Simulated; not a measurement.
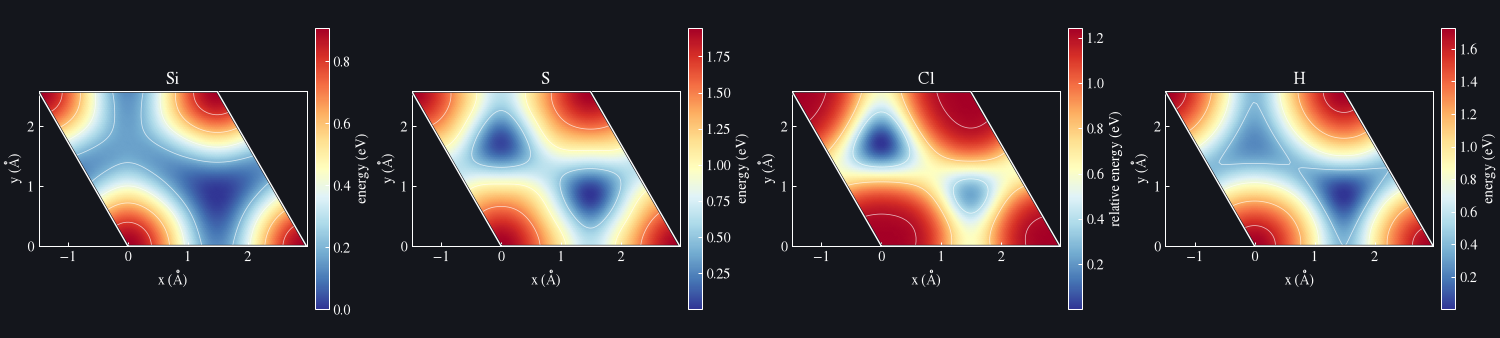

Four maps of one series, each from its own lowest grid point and on its own colour scale; the adsorbate changes from map to map. Adsorbates on a Ti₂O(001) slab cut from the P-3m1 phase, its upper half relaxed before the scan (6 atoms of substrate and one adsorbate in a 1 × 1 cell). 
- The adsorbate is moved over the surface cell; relaxed at each place: the height of the adsorbate's atoms; substrate rigid; the origin of the map has the adsorbate above Ti6.
- Places are given modulo a cell vector. The map is drawn in real space over the plane of the surface.
- The scan uses a 6 × 6 grid.
- Energies: eV, counted from the lowest grid point.
- With one adsorbate in each 1 × 1 cell, its nearest image is 3.0 Å away, so neighbouring adsorbates interact. The runs have no spin polarisation; a magnetic state may lie lower.
- Theory: DFT PBE, scalar-relativistic, plane waves, PAW. Settings: cutoff 420 eV, k-mesh 9×9×1, gaussian smearing 0.1 eV, no spin polarisation.

The picture shows a smooth colour map with a few white contour lines, the outline of one cell of the plane. Between grid points the surface is interpolated.

The span runs from the lowest to the highest grid point.

| adsorbate | lowest grid point | span (eV) | height there (Å) |
| --- | --- | --- | --- |
| Si | a threefold hollow over a third-layer Ti atom | 0.91 | 2.10 |
| S | a threefold hollow over a third-layer Ti atom | 1.95 | 1.59 |
| Cl | a threefold hollow over a second-layer O atom | 1.24 | 1.69 |
| H | a threefold hollow over a third-layer Ti atom | 1.73 | 0.92 |

One more map of the series was computed, for the adsorbate N. What do you expect for it?

Answer. The computed span is 4.29 eV, the largest of the series. The lowest grid point is a threefold hollow over a third-layer Ti atom, as for Si, S and H. The height there is 0.81 Å.

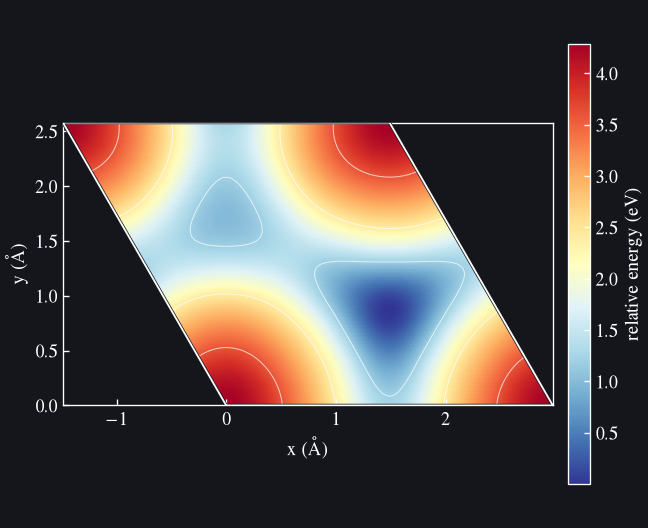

The map for N.

PAW datasets: the set soft_1.

Time and hardware: 5 timed runs behind this (inputs of 7 atoms) took 4.9 to 9.3 min of wall time each (median 7.8 min), on 2 threads of various AMD EPYC, Arm Neoverse and Intel Xeon processors. Launch command: `dft run input.yaml --threads 2 --pin off --max-ram 6144MiB --backend cpu --events-out ev --progress --plain --runs-dir out`. The hosts were shared, and the program was a development build.
